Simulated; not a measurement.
# Run report: TaW₂₃N₃₂, single-point calculation (part 1 of 2)

System: TaW₂₃N₃₂ (defect cell, 56 atoms in the cell).
Method: DFT PBE, scalar-relativistic, plane waves, PAW, spin-polarised.

The structure derives from an entry of the Crystallography Open Database.

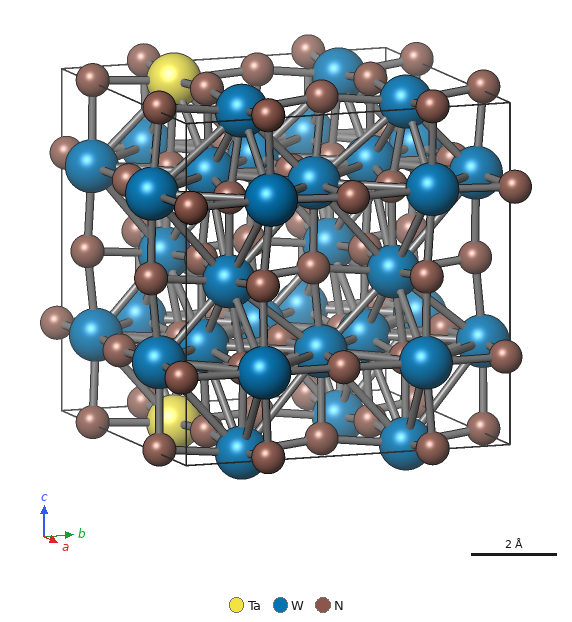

Fig. 1: The structure as given in the input (ball-and-stick view of the cell of the calculation, seen slightly off an axis). An atom can appear more than once, as a periodic image.

### Results in brief

| quantity | value |
| --- | --- |
| outcome | converged |
| electrons treated | 495 |
| free energy | −261078.0858 eV |
| Fermi energy | 19.891 eV |
| gap on the k-point mesh | none (metallic) |
| net moment of the cell | 0.00 μB |
| integrated absolute moment | 0.00 μB |
| largest force (length of the vector) | 0.029 eV/Å |
| hardware | 8 threads of Arm Neoverse V2, 24 GiB of memory available, shared host |
| wall time | 5.5 min (CPU time 43 min) |
| peak memory | 7.8 GiB |

### Notes

Spin–orbit coupling is left out, which matters for Ta and W.

### Input file
```yaml
crystal:
  lattice:
    - [8.244, 0.0, 0.0]
    - [0.0, 8.244, 0.0]
    - [0.0, 0.0, 8.244]
  atoms:
    - { symbol: Ta, position: [0.2491452977, 0.250649075, -0.0092220388] }
    - { symbol: W, position: [0.2274137169, 0.2301539998, 0.482819301] }
    - { symbol: W, position: [0.2702992688, 0.7512613917, -0.0196246899] }
    - { symbol: W, position: [0.2482195718, 0.7310870589, 0.4813004059] }
    - { symbol: W, position: [0.7501591849, 0.2676997089, -0.0187122399] }
    - { symbol: W, position: [0.7286151629, 0.2364346442, 0.4809058894] }
    - { symbol: W, position: [0.769744557, 0.7664484229, -0.0195449924] }
    - { symbol: W, position: [0.7484569708, 0.7362266356, 0.4821361268] }
    - { symbol: W, position: [0.011968969, 0.2369517018, 0.2592182555] }
    - { symbol: W, position: [-0.0106010047, 0.2660912207, 0.7591665394] }
    - { symbol: W, position: [0.0083670237, 0.7370211684, 0.2570619977] }
    - { symbol: W, position: [-0.0146189183, 0.7656092385, 0.7590875912] }
    - { symbol: W, position: [0.5133098689, 0.2372532445, 0.2590574096] }
    - { symbol: W, position: [0.492710276, 0.2663955675, 0.7573074937] }
    - { symbol: W, position: [0.5093038066, 0.7375010341, 0.2578711195] }
    - { symbol: W, position: [0.486920791, 0.7646412891, 0.7595685644] }
    - { symbol: W, position: [0.2328538692, 0.0160943018, 0.2582842617] }
    - { symbol: W, position: [0.2673220801, -0.0099340951, 0.7585932968] }
    - { symbol: W, position: [0.2347157262, 0.5161601524, 0.2593414067] }
    - { symbol: W, position: [0.2672615081, 0.4918106704, 0.7574473663] }
    - { symbol: W, position: [0.7330757554, 0.0184744071, 0.2586079456] }
    - { symbol: W, position: [0.7667561848, -0.0159246011, 0.7588144442] }
    - { symbol: W, position: [0.7346843226, 0.5176783739, 0.2601006943] }
    - { symbol: W, position: [0.7653054593, 0.4846789162, 0.7597563173] }
    - { symbol: "N", position: [0.2640939364, 0.2677210058, 0.2406647906] }
    - { symbol: "N", position: [0.2402860574, 0.2402897418, 0.734739552] }
    - { symbol: "N", position: [0.2586354558, 0.7677794549, 0.2300623628] }
    - { symbol: "N", position: [0.2344887887, 0.741081151, 0.7296109241] }
    - { symbol: "N", position: [0.7630779171, 0.267873815, 0.2302383626] }
    - { symbol: "N", position: [0.7412071953, 0.2331908388, 0.7287801855] }
    - { symbol: "N", position: [0.7586743745, 0.7688848408, 0.2288627197] }
    - { symbol: "N", position: [0.7359268276, 0.7344927444, 0.729987615] }
    - { symbol: "N", position: [0.2548635568, -0.0022586308, 0.007731844] }
    - { symbol: "N", position: [0.2431926634, -0.0140032826, 0.5066183587] }
    - { symbol: "N", position: [0.2542280668, 0.505770207, 0.0073902635] }
    - { symbol: "N", position: [0.2457197572, 0.4858643499, 0.5071553891] }
    - { symbol: "N", position: [0.7552779767, 0.0113287743, 0.0069672055] }
    - { symbol: "N", position: [0.743532217, -0.0096150573, 0.5069667674] }
    - { symbol: "N", position: [0.7541104577, 0.5126074618, 0.0085197454] }
    - { symbol: "N", position: [0.7459462281, 0.4900556437, 0.5082672421] }
    - { symbol: "N", position: [-0.0029841703, 0.2546253355, 0.008475934] }
    - { symbol: "N", position: [-0.0154875931, 0.2429056021, 0.5080974394] }
    - { symbol: "N", position: [0.0144267608, 0.7556048347, 0.0065506097] }
    - { symbol: "N", position: [-0.0018407185, 0.7435576676, 0.5067635419] }
    - { symbol: "N", position: [0.5044241088, 0.2544752748, 0.0069754865] }
    - { symbol: "N", position: [0.4841782607, 0.2440767955, 0.5073586084] }
    - { symbol: "N", position: [0.5149230345, 0.7549761061, 0.0071279914] }
    - { symbol: "N", position: [0.4973125636, 0.7450964731, 0.5071088374] }
    - { symbol: "N", position: [-0.012101056, -0.0098144265, 0.2557252011] }
    - { symbol: "N", position: [0.01172297, 0.0105709249, 0.7551413346] }
    - { symbol: "N", position: [-0.010584835, 0.4904648641, 0.2557702956] }
    - { symbol: "N", position: [0.0113151621, 0.5106301534, 0.7555311842] }
    - { symbol: "N", position: [0.4881632464, -0.0090961791, 0.2556231132] }
    - { symbol: "N", position: [0.5116880794, 0.0105533832, 0.7555206539] }
    - { symbol: "N", position: [0.4897664646, 0.4912250301, 0.255505383] }
    - { symbol: "N", position: [0.5127385572, 0.5121661625, 0.7538313649] }
magnetization:
  spin_polarized: true
basis:
  ecutwfc: 420
  fft_grid_basis: typed
kpoints:
  mp_grid: { grid: [2, 2, 2] }
hamiltonian:
  xc: pbe
  pseudopotentials: { kind: paw }
scf:
  occupations: { method: gaussian, width: 0.05 }
  n_extra_bands: 20
output:
  forces: true
  stress: false
  eigenvalues: true
  bader: false
  write_density: false
  volumetric_format: npy
  populations: true
  band_densities:
    - { e_range: [-0.25, 0.25] }
    - { e_range: [-1.2, 0.0] }
    - { e_range: [0.0, 1.2] }
  dos:
    e_range: [-30, 8]
    de: 0.02
    method: { smearing: { sigma: 0.03, scheme: gaussian } }
    projected: { site_lists: { "N": ["N"], Ta: [Ta], W: [W] } }
checkpoint:
  read: start.run
  write: ck
  compress: false
  write_wavefunctions: false
  write_every: 100000
```

Launched with:
```bash
dft run input.yaml --threads 8 --pin off --max-ram 16384MiB --backend cpu --events-out ev --progress --plain --runs-dir out
```

### The program's output
```
Warning: checkpoint.read: spin seed differs: saved 00be81bc47b5…, current e7c006fae93b…; the loaded state replaces the seed-built initial guess (but the starting_ns of a DFT+U solve that opens without the state's occupation matrices), so the run may converge into the producing seed's basin, or, where the symmetry group that follows from this deck's starting moments and starting_ns does not hold the saved magnetisation, lose that magnetisation at its first build. Where atoms have moved since the state was saved, this difference can also decide whether moments are moved with them. A self-consistent run of this deck without the state starts from its starting moments and, under a DFT+U term, its starting_ns
scf.n_extra_bands = 20 over 248 filled bands (N_el = 495.0): the run solves 268 bands
Engine: dft, aarch64-unknown-linux-gnu
Pseudopotentials: kind: paw
Pseudopotential: Ta, paw, valence charge 13, recommended cutoff 420 eV (normal), Ta.paw
Pseudopotential: W, paw, valence charge 14, recommended cutoff 420 eV (normal), W.paw
Pseudopotential: N, paw, valence charge 5, recommended cutoff 420 eV (normal), N.paw
Functional definition: PBE
  parameter kappa = 0.804
  parameter beta = 0.06672455060314922
  exchange = pbe_x(kappa = kappa, mu = beta*pi^2/3)
  correlation = pbe_c(beta = beta)
Crystal: 56 atoms, lattice volume = 560.291 Å³
Basis set: ecut = 420 eV, 11019 PW (Γ), exchange–correlation on 120×120×120 points (8 copies of the dense FFT grid, shifted against one another)
Bands: 268, of which v1, the nominal top of the filled ones, is band 248 counted from 1 (247 counted from 0)
Symmetry: 1 space group operations
Space group: P1 (ITA 1), of the structure as read, at distance tolerance 8.2e-5 Å
k-points: 8
Non-local potential: Ta, projectors of the file, l = 0: 3, l = 1: 2, l = 2: 2, l = 3: 1
Non-local potential: W, projectors of the file, l = 0: 3, l = 1: 2, l = 2: 2, l = 3: 1
Non-local potential: N, projectors of the file, l = 0: 2, l = 1: 2, l = 2: 1
PAW form: soft (Blöchl's): semilocal exchange-correlation on the pseudo side does not see the compensation charge
PAW one-centre angular grid: Ta, 590 points (default); XC on 64 Gauss nodes
PAW one-centre angular grid: W, 590 points (default); XC on 64 Gauss nodes
PAW one-centre angular grid: N, 110 points (default); XC on 64 Gauss nodes
Initial density: read from a saved state, or passed on in memory by an earlier SCF of this step, an earlier step, the calling program or the single point that the run made first
Stability of the state it starts from, as read at its close in the collinear treatment: not read negative (Ritz values of 1 − χ₀K, real part plus size of imaginary part, from 1.1 to 1.2, by its mixing steps under no symmetry); its run was given moments
Initial wavefunctions: pseudopotential atomic-orbital guess
Functional: x = pbe(κ = 0.804, μ = 0.2195149727645171), c = pbe(β = 0.06672455060314922)
iter 1 solved again at ethr=7.31e-8 eV; its pass at ethr=3.10e-3 eV (dr2=3.62e-4 eV) is discarded
SCF iter   1: F=—  HF=-261078.086491 eV  |F-HF|=—  |Δ(HF+E_count)|=         —  Δρ=7.90e-7 (↑7.90e-7 ↓7.89e-7)  dr2=3.24e-8  dr2_m=1.46e-13  M=-0.000 μB ∫|m|=0.000 μB  β_m=0.30  ethr=7.31e-8  ⟨swp⟩=5.0  Hψ=32710  notcnv=0
eigensolver tolerance schedule: the retry pair's looser diagonalisation over-reported the residual by 11181.26 of it (diagonalisation noise at 0.36 of the residual, at the tolerance the schedule requests for it); recorded, not acted on — ethr = c·dr2/N_el stays at c = 1.0e-1
preconditioner: auto → Resta (q_TF=auto, 2.673 Å⁻¹)  ε∞=10.9  [insulator: Δε(μ)=0.151 eV  Ē_g=8.673 eV  σ=0.050 eV  W_gap=0.97  n_scr=178 (ndim 8)  ℏωp=27.3 eV  f_vac=0.015  D(μ)=0.84/eV (n_scr^D=0)  ε∞_Penn≈10.9]
spin=Collinear: Resta preconditioning applied to the charge; magnetization (m = ρ↑ − ρ↓) channel mixes plain (no charge-response kernel on spin).
SCF iter   2: F=—  HF=-261078.085823 eV  |F-HF|=—  |Δ(HF+E_count)|=   6.68e-4  Δρ=4.27e-7 (↑4.27e-7 ↓4.26e-7)  dr2=9.51e-9  dr2_m=3.41e-14  M=0.000 μB ∫|m|=0.000 μB  β_m=0.38  ethr=6.54e-12  ⟨swp⟩=11.0  Hψ=21080  notcnv=0
SCF iter   3: F=-261078.085823 eV  HF=-261078.085823 eV  |F-HF|=3.49e-10  |Δ(HF+E_count)|=  1.75e-10  Δρ=2.28e-7 (↑2.28e-7 ↓2.28e-7)  dr2=2.67e-9  dr2_m=1.21e-14  M=0.000 μB ∫|m|=0.000 μB  ethr=1.92e-12  ⟨swp⟩=1.0  Hψ=10406  notcnv=0
SCF 1 converged in 3 iterations: F = -261078.085823 eV  dr2 = 2.67e-9
  greatest PAW one-centre occupation: 1.000 electrons in one spin orbital (limit 2), on the W atom at site 10 (counted from 0), in its partial waves of l = 0
NSCF: frozen V_eff on 8 k-points
SCF converged after 3 iterations
Magnetization: 0.0000 μB (247.5000 up, 247.5000 down)
Absolute magnetization: 0.0000 μB (∫|ρ↑−ρ↓|, with the PAW one-centre terms)
Spin contamination: 0.0000 ħ² per cell (⟨S²⟩ above its minimum at these occupations)
Per-site moments (μB) at R_I (Å): [(-1.6143056510914328e-8, 0.8532741144208711), (-1.6538773594333988e-9, 0.8316145756499688), (6.395418520557681e-9, 0.8369350748697518), (4.057152877079411e-9, 0.8385819919218485), (4.179917887349496e-9, 0.8380860426525002), (2.3733478325271496e-9, 0.8365014784986402), (-5.330259302638692e-10, 0.8376094667567238), (-4.816437203713607e-10, 0.8418878722556055), (3.4379872800121524e-9, 0.8432315375685705), (6.487046643004386e-9, 0.8350159056327089), (5.9892642489263665e-9, 0.8409364833549725), (1.3598095814535838e-10, 0.8379390388069837), (-2.885404821077571e-9, 0.8421823904703931), (6.661230871925912e-9, 0.8386336675974897), (3.624000105205625e-9, 0.8401682433750596), (1.4761095045597233e-9, 0.8406043765809433), (3.6650690569435643e-9, 0.8376976968574235), (6.332030839618864e-9, 0.833984155204857), (-2.6393629207597013e-9, 0.8388333524537877), (3.409766472972407e-9, 0.8377368799730421), (4.08219747609361e-9, 0.8381838863301391), (1.4903826161809165e-9, 0.83799793027341), (1.5275356176179684e-9, 0.8378697384051961), (2.3323869010882242e-9, 0.8413574571413881), (-1.259409752524596e-9, 0.8426171533983468), (-3.4049829963607545e-9, 0.8585024494758189), (1.710142802307156e-9, 0.8518782006293213), (1.625296581294452e-9, 0.8463898117976554), (1.40739314345318e-9, 0.8477331852660827), (2.7815270345973365e-9, 0.8440927644321611), (2.442104525491039e-9, 0.8456266958061991), (2.7874211383176755e-9, 0.8439531651900334), (-3.556663678560564e-10, 0.8449709989562009), (-6.3976654342768216e-9, 0.835952461951859), (-5.429817076477189e-10, 0.8416455067132367), (-5.733716931365512e-9, 0.8385819919218485), (-4.034754500346573e-9, 0.8390621677562187), (-2.5329368915524192e-9, 0.8429369957392265), (-5.4543496677328765e-9, 0.8380860426525002), (-2.9635363050978537e-9, 0.8418878722556055), (-5.312054038305479e-10, 0.8457187452321668), (-9.757985814529498e-9, 0.8316145756499688), (-4.0350666219945265e-9, 0.8376094667567238), (-4.021547009682882e-9, 0.8501474349766696), (1.1756666923171522e-9, 0.8414150481612261), (-5.9212811689411655e-9, 0.8365014784986402), (-4.803820340514762e-9, 0.8369350748697518), (-3.2669644658663782e-9, 0.8489436537483765), (-2.2175333129986856e-9, 0.8376976968574235), (-1.951003872451377e-9, 0.8379390388069837), (-4.288448637648953e-9, 0.8388333524537877), (-3.0938178885674314e-9, 0.8350159056327089), (-2.8417145570223878e-9, 0.8381838863301391), (-4.83639253745235e-9, 0.833984155204857), (-1.1623745911242867e-9, 0.8378697384051961), (-2.2444246350783167e-9, 0.8377368799730421)]
Free energy (F): -261078.085823 eV
Harris-Foulkes:  -261078.085823 eV  (|F-HF|=3.49e-10)
Internal energy: -261078.084776 eV  (E = F + TS)
E sigma→0 (E₀):  -261078.085299 eV
Entropy (-TS):   -0.001047 eV (-0.019 meV/atom)
Fermi energy:    19.891208 eV
--- Per-component energies (eV) ---
  E_band       = -1670.741167
  E_kinetic    = 15108.317475
  E_local      = -22648.846490  (includes V_loc(G=0)·N_el)
  E_nonlocal   = 1476.887235
  E_hartree    = 8107.027301
  E_xc         = -8333.410901
  E_vxc        = -8211.134708  (∫ρ·V_xc dr)
  E_paw        = -209416.280190  (= ΣΔE_a)
  E_vpaw       = -3610.024571  (= ΣTr[D̂ρ^β])
  E_aug_tail   = 0.002261  (compensation charges beyond the density's cutoff)
  E_ewald      = -45371.781467
  E_smearing   = -0.001047  (= −TS)
  E_closure    = -0.000000  (closes the sum)
  Σ components = -261078.085823   (vs F -261078.085823, Δ=0.00e0)
--- Forces (eV/Å), atoms counted from 1 ---
  atom   1  Ta     0.01630122    -0.01117885     0.00202928
  atom   2  W     -0.00546616     0.00737807     0.00287130
  atom   3  W     -0.00328474     0.00105956     0.01385764
  atom   4  W     -0.01099384    -0.00627975    -0.02572212
  atom   5  W     -0.00138274    -0.00471943     0.00177312
  atom   6  W     -0.00735399    -0.00043476    -0.00722364
  atom   7  W     -0.00005210    -0.00498431    -0.00442754
  atom   8  W     -0.01128710     0.00058873    -0.00144728
  atom   9  W      0.00001162     0.00900002    -0.00240433
  atom  10  W      0.00596862    -0.00050768     0.00028217
  atom  11  W      0.02071454     0.00191182    -0.00836479
  atom  12  W     -0.00821097    -0.00297564     0.00060235
  atom  13  W      0.00579441     0.00201529    -0.00585706
  atom  14  W     -0.00191795    -0.00011272    -0.00018699
  atom  15  W      0.00812693    -0.00023852     0.01061577
  atom  16  W      0.01240703    -0.00381222    -0.01345660
  atom  17  W      0.00813669    -0.01726656    -0.00454560
  atom  18  W     -0.00864782     0.00889005    -0.00305607
  atom  19  W      0.00102764     0.01124983    -0.00775665
  atom  20  W      0.00873469    -0.01118174    -0.00370366
  atom  21  W      0.00391478    -0.01469186    -0.00451166
  atom  22  W     -0.00668663     0.00170297    -0.00856054
  atom  23  W     -0.00099991    -0.00454418    -0.00257417
  atom  24  W     -0.00114989     0.01454157    -0.01314309
  atom  25  N      0.00038434     0.00370026    -0.00039154
  atom  26  N     -0.00483462     0.00380332    -0.00400236
  atom  27  N     -0.00347421     0.00108453     0.00789224
  atom  28  N     -0.00438451     0.00298729     0.00619069
  atom  29  N      0.00037657     0.00550524     0.00826763
  atom  30  N     -0.00297058    -0.00406567     0.00080459
  atom  31  N     -0.00245227     0.00439686     0.00720528
  atom  32  N     -0.00372606    -0.00255052     0.00358889
  atom  33  N      0.00029111     0.00007817     0.00164890
  atom  34  N     -0.00399684     0.00436552     0.00107173
  atom  35  N     -0.00090567     0.00144308     0.00217455
  atom  36  N     -0.00730385    -0.00197583     0.00258901
  atom  37  N      0.00605047    -0.00052376     0.00719201
  atom  38  N      0.00487379     0.00177724     0.00005664
  atom  39  N      0.01056951    -0.00328912     0.00502171
  atom  40  N      0.00377357    -0.00005835     0.00032734
  atom  41  N     -0.00798772     0.00235574    -0.00025553
  atom  42  N      0.00537215    -0.00126231     0.00166512
  atom  43  N     -0.00625137     0.00116975     0.00210355
  atom  44  N      0.00115985     0.00209866     0.00224241
  atom  45  N     -0.00884223     0.00189553    -0.00135593
  atom  46  N      0.00382135    -0.00401502     0.00100599
  atom  47  N     -0.01155525     0.00786685    -0.00360537
  atom  48  N     -0.00002810    -0.00168048     0.00197836
  atom  49  N     -0.00529345    -0.00582230     0.00513165
  atom  50  N      0.00920724     0.00597931     0.00042521
```
